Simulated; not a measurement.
# SiN₂H (quartet): PBE, r2SCAN, B97M-V, PBE0, B3LYP, r2SCANh over vertical spin and charge gaps and displaced geometries, cc-pVDZ

How well do these functionals follow the top wave-function level for SiN₂H (quartet) over vertical spin and charge gaps and displaced geometries?

Method: cc-pVDZ, all electrons in the functionals; program: unnamed code, Gaussian basis.

To be run: PBE, r2SCAN, B97M-V, PBE0, B3LYP, r2SCANh, at charge 0, quartet; charge 0, doublet; charge 0, sextet; charge 1, triplet; charge 1, quintet; displaced geometry v1; displaced geometry v2 (not every functional at every point).

25 further runs of the same task are left out: 5 for a known fault of the program, 8 that didn't finish, 12 set aside as unsound or not needed. Runs told in other sessions of the task aren't counted.

## (1) The geometry

The geometry is a PBE0/def2-TZVP stationary point (not a proven minimum).

4 atoms, charge 0, spin multiplicity 4.

Atoms are counted from 1 here; the program's logs count them from 0.

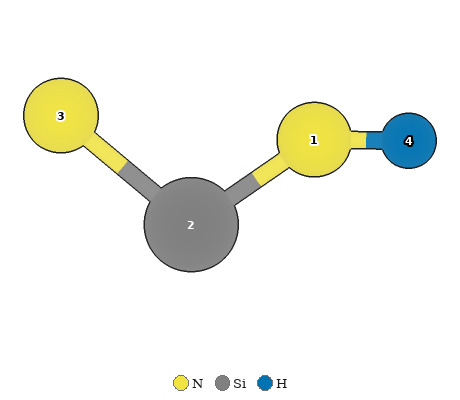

The geometry (nitrogen yellow, silicon grey, hydrogen blue); atoms are numbered from 1 in the order of the file.

No dispersion term is added; B97M-V holds VV10 nonlocal correlation. B3LYP takes the VWN-RPA correlation.

The geometry shown and the zero of energy belong to the point charge 0, quartet. The yardstick, UCCSD(T), and other wave-function levels (R restricted, U unrestricted, valence and pair active spaces) come from earlier runs.

## (2) PBE, charge 0, quartet

File in.yaml:

```yaml
crystal:
  periodic: [false, false, false]
  atoms:
    - {symbol: N, position_ang: [0.000000, -0.484969, 1.254083]}
    - {symbol: Si, position_ang: [0.000000, 0.524235, 0.018749]}
    - {symbol: N, position_ang: [0.000000, -0.526367, -1.454098]}
    - {symbol: H, position_ang: [0.000000, -0.553520, 2.257049]}
basis:
  gaussian: {orbitals: cc-pVDZ}
magnetization: {spin_polarized: true, initial_magnetization: 3}
hamiltonian: {xc: {name: PBE}}
output: {orbitals: {seedname: orbitals}}
```

Started as:

```
$ dft run in.yaml --threads 1 --pin off --events-out ev --progress --plain --max-ram 2393MiB
```

Standard output, shortened:

```text
Functional definition: PBE
  name "PBE"
  cite "Perdew, Burke & Ernzerhof, Phys. Rev. Lett. 77, 3865 (1996) doi:10.1103/PhysRevLett.77.3865"
  parent pbe
[...]
692 factors; their error is unknown
[...]
mean field -10861.60102727 eV, -399.1564754946 hartree, gradient 1.9e-5 eV, S^2 3.768306; 0 other end points of the search recorded, 0 dependent functions left out
reference -10861.60105337 eV, -399.1564764537 hartree; 16, 13 occupied and 35, 38 virtual orbitals, 692 factors
Total energy: -10861.60105337 eV, -399.1564764537 hartree
```

Wall time 1.2 s (1 thread of Arm Neoverse V1, shared host).

From the report: ⟨S²⟩ of the determinant 3.768 (pure quartet: 3.75).

## (3) PBE, charge 0, doublet

Edit in.yaml of step 2 so:

```diff
@@ -9,3 +9,3 @@
   gaussian: {orbitals: cc-pVDZ}
-magnetization: {spin_polarized: true, initial_magnetization: 3}
+magnetization: {spin_polarized: true, initial_magnetization: 1}
 hamiltonian: {xc: {name: PBE}}
```

Same command.

Standard output, shortened:

```text
Functional definition: PBE
  name "PBE"
  cite "Perdew, Burke & Ernzerhof, Phys. Rev. Lett. 77, 3865 (1996) doi:10.1103/PhysRevLett.77.3865"
  parent pbe
[...]
692 factors; their error is unknown
[...]
mean field -10861.42960746 eV, -399.1501759327 hartree, gradient 6.6e-6 eV, S^2 1.635018; 14 other end points of the search recorded, 0 dependent functions left out
reference -10861.42963379 eV, -399.1501769003 hartree; 15, 14 occupied and 36, 37 virtual orbitals, 692 factors
Total energy: -10861.42963379 eV, -399.1501769003 hartree
```

Run time: 12 s. Hardware: 1 thread of Arm Neoverse V1, shared host.

From the report: ⟨S²⟩ of the determinant 1.635 (pure doublet: 0.75). The determinant of PBE (⟨S²⟩ 1.64) is far from a pure spin state, so its energy mixes those of several spin states; that is harmless only where they are near-degenerate.

From charge 0, quartet: +4.0 kcal/mol.

## (4) PBE, charge 0, sextet

Edit in.yaml of step 3 so:

```diff
@@ -9,3 +9,3 @@
   gaussian: {orbitals: cc-pVDZ}
-magnetization: {spin_polarized: true, initial_magnetization: 1}
+magnetization: {spin_polarized: true, initial_magnetization: 5}
 hamiltonian: {xc: {name: PBE}}
```

Same command.

Standard output, shortened:

```text
Functional definition: PBE
  name "PBE"
  cite "Perdew, Burke & Ernzerhof, Phys. Rev. Lett. 77, 3865 (1996) doi:10.1103/PhysRevLett.77.3865"
  parent pbe
[...]
692 factors; their error is unknown
[...]
mean field -10857.08774284 eV, -398.9906153510 hartree, gradient 1.3e-5 eV, S^2 8.757741; 6 other end points of the search recorded, 0 dependent functions left out
reference -10857.08776955 eV, -398.9906163325 hartree; 17, 12 occupied and 34, 39 virtual orbitals, 692 factors
Total energy: -10857.08776955 eV, -398.9906163325 hartree
```

It took 5 s on 1 thread of Arm Neoverse V1, shared host.

From the report: ⟨S²⟩ of the determinant 8.758 (pure sextet: 8.75).

From charge 0, quartet: +104.1 kcal/mol.

## (5) PBE, charge 1, triplet

Edit in.yaml of step 4 so:

```diff
@@ -9,3 +9,4 @@
   gaussian: {orbitals: cc-pVDZ}
-magnetization: {spin_polarized: true, initial_magnetization: 5}
+total_charge: 1
+magnetization: {spin_polarized: true, initial_magnetization: 2}
 hamiltonian: {xc: {name: PBE}}
```

Same command.

Standard output, shortened:

```text
Functional definition: PBE
  name "PBE"
  cite "Perdew, Burke & Ernzerhof, Phys. Rev. Lett. 77, 3865 (1996) doi:10.1103/PhysRevLett.77.3865"
  parent pbe
[...]
692 factors; their error is unknown
[...]
mean field -10852.61191637 eV, -398.8261317622 hartree, gradient 1.9e-5 eV, S^2 2.056727; 6 other end points of the search recorded, 0 dependent functions left out
reference -10852.61194096 eV, -398.8261326659 hartree; 15, 13 occupied and 36, 38 virtual orbitals, 692 factors
Total energy: -10852.61194096 eV, -398.8261326659 hartree
```

It took 3.4 s on 1 thread of Arm Neoverse V1, shared host.

From the report: ⟨S²⟩ of the determinant 2.057 (pure triplet: 2.00).

From charge 0, quartet: +207.3 kcal/mol.

## (6) PBE, charge 1, quintet

Edit in.yaml of step 5 so:

```diff
@@ -10,3 +10,3 @@
 total_charge: 1
-magnetization: {spin_polarized: true, initial_magnetization: 2}
+magnetization: {spin_polarized: true, initial_magnetization: 4}
 hamiltonian: {xc: {name: PBE}}
```

Same command.

Standard output, shortened:

```text
Functional definition: PBE
  name "PBE"
  cite "Perdew, Burke & Ernzerhof, Phys. Rev. Lett. 77, 3865 (1996) doi:10.1103/PhysRevLett.77.3865"
  parent pbe
[...]
692 factors; their error is unknown
[...]
mean field -10851.04235768 eV, -398.7684515439 hartree, gradient 2.9e-6 eV, S^2 6.011940; 10 other end points of the search recorded, 0 dependent functions left out
reference -10851.04238177 eV, -398.7684524294 hartree; 16, 12 occupied and 35, 39 virtual orbitals, 692 factors
Total energy: -10851.04238177 eV, -398.7684524294 hartree
```

It took 11 s on 1 thread of Arm Neoverse V1, shared host.

From the report: ⟨S²⟩ of the determinant 6.012 (pure quintet: 6.00).

From charge 0, quartet: +243.5 kcal/mol.

## (7) PBE, displaced geometry v1

File in.yaml:

```yaml
crystal:
  periodic: [false, false, false]
  atoms:
    - {symbol: N, position_ang: [-0.010168, -0.487271, 1.273179]}
    - {symbol: Si, position_ang: [-0.011001, 0.505790, 0.026691]}
    - {symbol: N, position_ang: [0.036963, -0.485502, -1.488769]}
    - {symbol: H, position_ang: [-0.065814, -0.575469, 2.252181]}
basis:
  gaussian: {orbitals: cc-pVDZ}
magnetization: {spin_polarized: true, initial_magnetization: 3}
hamiltonian: {xc: {name: PBE}}
output: {orbitals: {seedname: orbitals}}
```

Launched as before.

Standard output, shortened:

```text
Functional definition: PBE
  name "PBE"
  cite "Perdew, Burke & Ernzerhof, Phys. Rev. Lett. 77, 3865 (1996) doi:10.1103/PhysRevLett.77.3865"
  parent pbe
[...]
692 factors; their error is unknown
[...]
mean field -10861.56517665 eV, -399.1551580084 hartree, gradient 1.6e-5 eV, S^2 3.767549; 0 other end points of the search recorded, 0 dependent functions left out
reference -10861.56520266 eV, -399.1551589643 hartree; 16, 13 occupied and 35, 38 virtual orbitals, 692 factors
Total energy: -10861.56520266 eV, -399.1551589643 hartree
```

Wall time 1.3 s (1 thread of Arm Neoverse V1, shared host).

From the report: ⟨S²⟩ of the determinant 3.768 (pure quartet: 3.75).

From charge 0, quartet: +0.8 kcal/mol.

## (8) PBE, displaced geometry v2

File in.yaml:

```yaml
crystal:
  periodic: [false, false, false]
  atoms:
    - {symbol: N, position_ang: [0.102823, -0.481789, 1.247162]}
    - {symbol: Si, position_ang: [-0.062051, 0.535789, 0.023422]}
    - {symbol: N, position_ang: [0.014569, -0.547237, -1.457605]}
    - {symbol: H, position_ang: [0.097678, -0.629659, 2.271756]}
basis:
  gaussian: {orbitals: cc-pVDZ}
magnetization: {spin_polarized: true, initial_magnetization: 3}
hamiltonian: {xc: {name: PBE}}
output: {orbitals: {seedname: orbitals}}
```

The command is unchanged.

Standard output, shortened:

```text
Functional definition: PBE
  name "PBE"
  cite "Perdew, Burke & Ernzerhof, Phys. Rev. Lett. 77, 3865 (1996) doi:10.1103/PhysRevLett.77.3865"
  parent pbe
[...]
692 factors; their error is unknown
[...]
mean field -10861.62238251 eV, -399.1572602851 hartree, gradient 4.5e-5 eV, S^2 3.768777; 0 other end points of the search recorded, 0 dependent functions left out
reference -10861.62240878 eV, -399.1572612504 hartree; 16, 13 occupied and 35, 38 virtual orbitals, 692 factors
Total energy: -10861.62240878 eV, -399.1572612504 hartree
```

Wall time 1.2 s (1 thread of Arm Neoverse V1, shared host).

From the report: ⟨S²⟩ of the determinant 3.769 (pure quartet: 3.75).

From charge 0, quartet: -0.5 kcal/mol.

## (9) r2SCAN, charge 0, quartet

File in.yaml:

```yaml
crystal:
  periodic: [false, false, false]
  atoms:
    - {symbol: N, position_ang: [0.000000, -0.484969, 1.254083]}
    - {symbol: Si, position_ang: [0.000000, 0.524235, 0.018749]}
    - {symbol: N, position_ang: [0.000000, -0.526367, -1.454098]}
    - {symbol: H, position_ang: [0.000000, -0.553520, 2.257049]}
basis:
  gaussian: {orbitals: cc-pVDZ}
magnetization: {spin_polarized: true, initial_magnetization: 3}
hamiltonian: {xc: {name: r2SCAN}}
```

Launched as before.

Standard output, shortened:

```text
Functional definition: r2SCAN
  name "r2SCAN"
  cite "Furness, Kaplan, Ning, Perdew & Sun, J. Phys. Chem. Lett. 11, 8208 (2020) doi:10.1021/acs.jpclett.0c02405"
  cite "Furness, Kaplan, Ning, Perdew & Sun, J. Phys. Chem. Lett. 11, 9248 (2020) doi:10.1021/acs.jpclett.0c03077"
  parent r2scan
[...]
692 factors; their error is unknown
[...]
mean field -10866.84092508 eV, -399.3490381873 hartree, gradient 4.0e-5 eV, S^2 3.793253; 0 other end points of the search recorded, 0 dependent functions left out
reference -10866.84093323 eV, -399.3490384869 hartree; 16, 13 occupied and 35, 38 virtual orbitals, 692 factors
Total energy: -10866.84093323 eV, -399.3490384869 hartree
```

It took 3.4 s on 1 thread of Arm Neoverse V1, shared host.

From the report: ⟨S²⟩ of the determinant 3.793 (pure quartet: 3.75).

## (10) r2SCAN, charge 0, doublet

Edit in.yaml of step 9 so:

```diff
@@ -9,3 +9,4 @@
   gaussian: {orbitals: cc-pVDZ}
-magnetization: {spin_polarized: true, initial_magnetization: 3}
+magnetization: {spin_polarized: true, initial_magnetization: 1}
 hamiltonian: {xc: {name: r2SCAN}}
+output: {forces: true}
```

Same command.

Standard output:

```text
Functional definition: r2SCAN
  name "r2SCAN"
  cite "Furness, Kaplan, Ning, Perdew & Sun, J. Phys. Chem. Lett. 11, 8208 (2020) doi:10.1021/acs.jpclett.0c02405"
  cite "Furness, Kaplan, Ning, Perdew & Sun, J. Phys. Chem. Lett. 11, 9248 (2020) doi:10.1021/acs.jpclett.0c03077"
  parent r2scan
  parameter k0 = 0.174
  parameter k1 = 0.065
  parameter a1 = 4.9479
  exchange = r2scan_x(k0 = k0, k1 = k1, a1 = a1)
  correlation = r2scan_c
692 factors; their error is unknown
mean field evaluation 1: about -10850.6798 eV, gradient 5.4e1 eV
mean field evaluation 2: about -10763.2770 eV, gradient 1.2e2 eV
mean field evaluation 4: about -10853.0282 eV, gradient 4.6e1 eV
mean field evaluation 8: about -10866.5852 eV, gradient 1.5e0 eV
mean field evaluation 16: about -10866.5941 eV, gradient 9.7e-3 eV
mean field evaluation 32: about -10866.5941 eV, gradient 3.9e-6 eV
mean field evaluation 64: about -10865.8045 eV, gradient 1.0e1 eV
mean field evaluation 96: about -10866.0705 eV, gradient 8.6e-1 eV
mean field evaluation 128: about -10866.2366 eV, gradient 8.2e-2 eV
mean field evaluation 160: about -10866.2836 eV, gradient 3.8e0 eV
mean field -10866.59412357 eV, -399.3399683991 hartree, gradient 3.9e-6 eV, S^2 1.704174; 13 other end points of the search recorded, 0 dependent functions left out
the calculation of the forces begins
reference -10866.59413181 eV, -399.3399687019 hartree; 15, 14 occupied and 36, 37 virtual orbitals, 692 factors
Total energy: -10866.59413181 eV, -399.3399687019 hartree
Atom 0 at     0.000000    -0.484969     1.254083 Å, force     0.000000    -0.958117     0.855598 eV/Å
Atom 1 at     0.000000     0.524235     0.018749 Å, force     0.000000     0.243077    -1.164869 eV/Å
Atom 2 at     0.000000    -0.526367    -1.454098 Å, force    -0.000000     0.436208    -0.190138 eV/Å
Atom 3 at     0.000000    -0.553520     2.257049 Å, force    -0.000000     0.278831     0.499409 eV/Å
Dipole moment:     0.000000     0.282442     0.362354 e Å
```

It took 31 s on 1 thread of Arm Neoverse V1, shared host.

From the report: ⟨S²⟩ of the determinant 1.704 (pure doublet: 0.75). The determinant of r2SCAN (⟨S²⟩ 1.70) is far from a pure spin state, so its energy mixes those of several spin states; that is harmless only where they are near-degenerate.

From charge 0, quartet: +5.7 kcal/mol.

## (11) r2SCAN, charge 0, sextet

Edit in.yaml of step 10 so:

```diff
@@ -9,4 +9,3 @@
   gaussian: {orbitals: cc-pVDZ}
-magnetization: {spin_polarized: true, initial_magnetization: 1}
+magnetization: {spin_polarized: true, initial_magnetization: 5}
 hamiltonian: {xc: {name: r2SCAN}}
-output: {forces: true}
```

The command is unchanged.

Standard output, shortened:

```text
Functional definition: r2SCAN
  name "r2SCAN"
  cite "Furness, Kaplan, Ning, Perdew & Sun, J. Phys. Chem. Lett. 11, 8208 (2020) doi:10.1021/acs.jpclett.0c02405"
  cite "Furness, Kaplan, Ning, Perdew & Sun, J. Phys. Chem. Lett. 11, 9248 (2020) doi:10.1021/acs.jpclett.0c03077"
  parent r2scan
[...]
692 factors; their error is unknown
[...]
mean field -10862.70817897 eV, -399.1971625690 hartree, gradient 1.9e-5 eV, S^2 8.767343; 4 other end points of the search recorded, 0 dependent functions left out
reference -10862.70818802 eV, -399.1971629016 hartree; 17, 12 occupied and 34, 39 virtual orbitals, 692 factors
Total energy: -10862.70818802 eV, -399.1971629016 hartree
```

Wall time 10 s (1 thread of Arm Neoverse V1, shared host).

From the report: ⟨S²⟩ of the determinant 8.767 (pure sextet: 8.75).

From charge 0, quartet: +95.3 kcal/mol.

## (12) r2SCAN, charge 1, triplet

Edit in.yaml of step 11 so:

```diff
@@ -9,3 +9,4 @@
   gaussian: {orbitals: cc-pVDZ}
-magnetization: {spin_polarized: true, initial_magnetization: 5}
+total_charge: 1
+magnetization: {spin_polarized: true, initial_magnetization: 2}
 hamiltonian: {xc: {name: r2SCAN}}
```

Same command.

Standard output, shortened:

```text
Functional definition: r2SCAN
  name "r2SCAN"
  cite "Furness, Kaplan, Ning, Perdew & Sun, J. Phys. Chem. Lett. 11, 8208 (2020) doi:10.1021/acs.jpclett.0c02405"
  cite "Furness, Kaplan, Ning, Perdew & Sun, J. Phys. Chem. Lett. 11, 9248 (2020) doi:10.1021/acs.jpclett.0c03077"
  parent r2scan
[...]
692 factors; their error is unknown
[...]
mean field -10857.62507759 eV, -399.0103620388 hartree, gradient 1.9e-5 eV, S^2 2.225531; 3 other end points of the search recorded, 0 dependent functions left out
reference -10857.62508591 eV, -399.0103623447 hartree; 15, 13 occupied and 36, 38 virtual orbitals, 692 factors
Total energy: -10857.62508591 eV, -399.0103623447 hartree
```

Wall time 9 s (1 thread of Arm Neoverse V1, shared host).

From the report: ⟨S²⟩ of the determinant 2.226 (pure triplet: 2.00).

From charge 0, quartet: +212.5 kcal/mol.

## (13) r2SCAN, charge 1, quintet

Edit in.yaml of step 12 so:

```diff
@@ -10,3 +10,3 @@
 total_charge: 1
-magnetization: {spin_polarized: true, initial_magnetization: 2}
+magnetization: {spin_polarized: true, initial_magnetization: 4}
 hamiltonian: {xc: {name: r2SCAN}}
```

The command is unchanged.

Standard output, shortened:

```text
Functional definition: r2SCAN
  name "r2SCAN"
  cite "Furness, Kaplan, Ning, Perdew & Sun, J. Phys. Chem. Lett. 11, 8208 (2020) doi:10.1021/acs.jpclett.0c02405"
  cite "Furness, Kaplan, Ning, Perdew & Sun, J. Phys. Chem. Lett. 11, 9248 (2020) doi:10.1021/acs.jpclett.0c03077"
  parent r2scan
[...]
692 factors; their error is unknown
[...]
mean field -10856.42994497 eV, -398.9664417251 hartree, gradient 2.7e-6 eV, S^2 6.029282; 10 other end points of the search recorded, 0 dependent functions left out
reference -10856.42995300 eV, -398.9664420202 hartree; 16, 12 occupied and 35, 39 virtual orbitals, 692 factors
Total energy: -10856.42995300 eV, -398.9664420202 hartree
```

Wall time 26 s (1 thread of Arm Neoverse V1, shared host).

From the report: ⟨S²⟩ of the determinant 6.029 (pure quintet: 6.00).

From charge 0, quartet: +240.1 kcal/mol.

## (14) r2SCAN, displaced geometry v1

File in.yaml:

```yaml
crystal:
  periodic: [false, false, false]
  atoms:
    - {symbol: N, position_ang: [-0.010168, -0.487271, 1.273179]}
    - {symbol: Si, position_ang: [-0.011001, 0.505790, 0.026691]}
    - {symbol: N, position_ang: [0.036963, -0.485502, -1.488769]}
    - {symbol: H, position_ang: [-0.065814, -0.575469, 2.252181]}
basis:
  gaussian: {orbitals: cc-pVDZ}
magnetization: {spin_polarized: true, initial_magnetization: 3}
hamiltonian: {xc: {name: r2SCAN}}
output: {forces: true}
```

Launched as before.

Standard output:

```text
Functional definition: r2SCAN
  name "r2SCAN"
  cite "Furness, Kaplan, Ning, Perdew & Sun, J. Phys. Chem. Lett. 11, 8208 (2020) doi:10.1021/acs.jpclett.0c02405"
  cite "Furness, Kaplan, Ning, Perdew & Sun, J. Phys. Chem. Lett. 11, 9248 (2020) doi:10.1021/acs.jpclett.0c03077"
  parent r2scan
  parameter k0 = 0.174
  parameter k1 = 0.065
  parameter a1 = 4.9479
  exchange = r2scan_x(k0 = k0, k1 = k1, a1 = a1)
  correlation = r2scan_c
692 factors; their error is unknown
mean field evaluation 1: about -10856.3605 eV, gradient 4.7e1 eV
mean field evaluation 2: about -10769.9107 eV, gradient 1.0e2 eV
mean field evaluation 4: about -10863.4504 eV, gradient 2.4e1 eV
mean field evaluation 8: about -10866.8284 eV, gradient 3.2e-1 eV
mean field evaluation 16: about -10866.8108 eV, gradient 1.7e-3 eV
mean field -10866.81075617 eV, -399.3479295004 hartree, gradient 1.6e-5 eV, S^2 3.791315; 0 other end points of the search recorded, 0 dependent functions left out
the calculation of the forces begins
reference -10866.81076434 eV, -399.3479298007 hartree; 16, 13 occupied and 35, 38 virtual orbitals, 692 factors
Total energy: -10866.81076434 eV, -399.3479298007 hartree
Atom 0 at    -0.010168    -0.487271     1.273179 Å, force     0.039462    -0.680518    -0.679263 eV/Å
Atom 1 at    -0.011001     0.505790     0.026691 Å, force    -0.016960     1.280357    -0.424520 eV/Å
Atom 2 at     0.036963    -0.485502    -1.488769 Å, force     0.026522    -0.435744    -0.379822 eV/Å
Atom 3 at    -0.065814    -0.575469     2.252181 Å, force    -0.049023    -0.164095     1.483604 eV/Å
Dipole moment:    -0.022259     0.204926     0.317115 e Å
```

Wall time 3.8 s (1 thread of Arm Neoverse V1, shared host).

From the report: ⟨S²⟩ of the determinant 3.791 (pure quartet: 3.75).

From charge 0, quartet: +0.7 kcal/mol.

## (15) r2SCAN, displaced geometry v2

File in.yaml:

```yaml
crystal:
  periodic: [false, false, false]
  atoms:
    - {symbol: N, position_ang: [0.102823, -0.481789, 1.247162]}
    - {symbol: Si, position_ang: [-0.062051, 0.535789, 0.023422]}
    - {symbol: N, position_ang: [0.014569, -0.547237, -1.457605]}
    - {symbol: H, position_ang: [0.097678, -0.629659, 2.271756]}
basis:
  gaussian: {orbitals: cc-pVDZ}
magnetization: {spin_polarized: true, initial_magnetization: 3}
hamiltonian: {xc: {name: r2SCAN}}
output: {forces: true}
```

The command is unchanged.

Standard output:

```text
Functional definition: r2SCAN
  name "r2SCAN"
  cite "Furness, Kaplan, Ning, Perdew & Sun, J. Phys. Chem. Lett. 11, 8208 (2020) doi:10.1021/acs.jpclett.0c02405"
  cite "Furness, Kaplan, Ning, Perdew & Sun, J. Phys. Chem. Lett. 11, 9248 (2020) doi:10.1021/acs.jpclett.0c03077"
  parent r2scan
  parameter k0 = 0.174
  parameter k1 = 0.065
  parameter a1 = 4.9479
  exchange = r2scan_x(k0 = k0, k1 = k1, a1 = a1)
  correlation = r2scan_c
692 factors; their error is unknown
mean field evaluation 1: about -10856.7904 eV, gradient 4.6e1 eV
mean field evaluation 2: about -10774.0226 eV, gradient 1.0e2 eV
mean field evaluation 4: about -10863.8709 eV, gradient 2.2e1 eV
mean field evaluation 8: about -10866.8689 eV, gradient 3.9e-1 eV
mean field evaluation 16: about -10866.8512 eV, gradient 1.5e-3 eV
mean field -10866.85116071 eV, -399.3494143398 hartree, gradient 1.7e-5 eV, S^2 3.794207; 0 other end points of the search recorded, 0 dependent functions left out
the calculation of the forces begins
reference -10866.85116886 eV, -399.3494146394 hartree; 16, 13 occupied and 35, 38 virtual orbitals, 692 factors
Total energy: -10866.85116886 eV, -399.3494146394 hartree
Atom 0 at     0.102823    -0.481789     1.247162 Å, force     0.041773    -0.821897     1.638252 eV/Å
Atom 1 at    -0.062051     0.535789     0.023422 Å, force    -0.112480     0.822954    -0.563365 eV/Å
Atom 2 at     0.014569    -0.547237    -1.457605 Å, force     0.025931    -0.155252    -0.180157 eV/Å
Atom 3 at     0.097678    -0.629659     2.271756 Å, force     0.044776     0.154196    -0.894729 eV/Å
Dipole moment:    -0.030465     0.201863     0.331489 e Å
```

It took 3.9 s on 1 thread of Arm Neoverse V1, shared host.

From the report: ⟨S²⟩ of the determinant 3.794 (pure quartet: 3.75).

From charge 0, quartet: -0.2 kcal/mol.

(Continued in part 2 of 3.)
